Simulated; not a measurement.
System: Ti₂Sn, space group P6_3/mmc (No. 194).

Structure:
```yaml
crystal:
  lattice:
    - [4.65300, 0.00000, 0.00000]
    - [-2.32650, 4.02962, 0.00000]
    - [0.00000, 0.00000, 5.70000]
  atoms:
    - { symbol: Sn, position: [0.66667, 0.33333, 0.75000] }
    - { symbol: Sn, position: [0.33333, 0.66667, 0.25000] }
    - { symbol: Ti, position: [0.00000, 0.00000, 0.50000] }
    - { symbol: Ti, position: [0.00000, 0.00000, 0.00000] }
    - { symbol: Ti, position: [0.66667, 0.33333, 0.25000] }
    - { symbol: Ti, position: [0.33333, 0.66667, 0.75000] }
```

Calculation: all-electron LAPW DFT, no spin polarisation; energies at scaled volumes of the given cell, shape and fractions fixed, counted from the fit's minimum, third-order Birch-Murnaghan fit. Level: PBEsol.

- k mesh: 7×7×5
- occupations: Fermi–Dirac
- smearing width: 0.05 eV
- potentials: all electron LAPW, scalar relativistic
- program settings: basis error eV/atom 0.001

Predict the energy against volume. The volume takes the values 16.74, 17.10, 17.46, 17.81, 18.17, 18.52, 18.88 Å³/atom.

A third-order Birch–Murnaghan fit gives V0 = 17.74 Å³/atom, B0 = 125 GPa and B′ = 4.2. The energy is 24.03 meV/atom at volume 16.74 Å³/atom and 25.70 meV/atom at 18.88 Å³/atom; the lowest computed point is at volume 17.81 Å³/atom (0.12 meV/atom), and no other minimum shows.

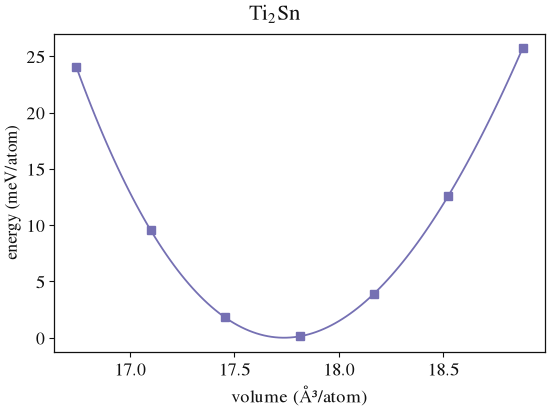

Limits of the calculation: shape and atomic fractions are frozen while scaling, which makes layered, chain and framework solids too stiff.

Timing: the PBEsol equation of state behind this (6 atoms in its input) took 73 s (wall time) on 4 threads of Arm Neoverse V2. The host was shared, and the program was a development build.
